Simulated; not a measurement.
# Free energy of CdS against volume

Greenockite (CdS), hexagonal, space group P6₃mc (No. 186). Phonons at six volumes (LDA) give the vibrational free energy that is added to the static energy. Triangles mark the minima; the curves are shifted so that they don't overlap.

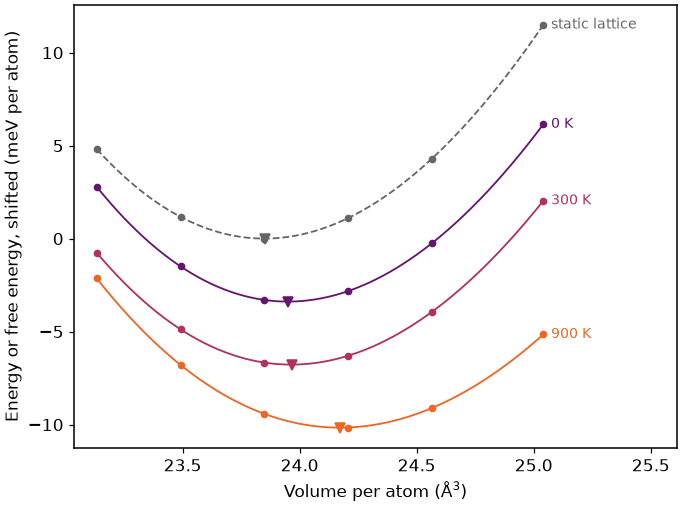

Zero-point vibrations alone move the best volume from 23.85 to 23.95 Å³ per atom, by 0.42 %. At 900 K the minimum lies at 24.17 Å³, 0.9 % above that at 0 K. Where phonons soften on expansion, a larger volume gains entropy, and with temperature that outweighs the elastic cost.

Values given without a source come from calculations.

The run (DFPT phonons, LDA, CdS, 4 atoms, k-mesh 9×9×4, cutoff 420 eV, q-mesh 3×3×2) took 5.6 min on 4 threads of Intel Xeon Platinum 8375C at 2.90GHz (Ice Lake), shared host.
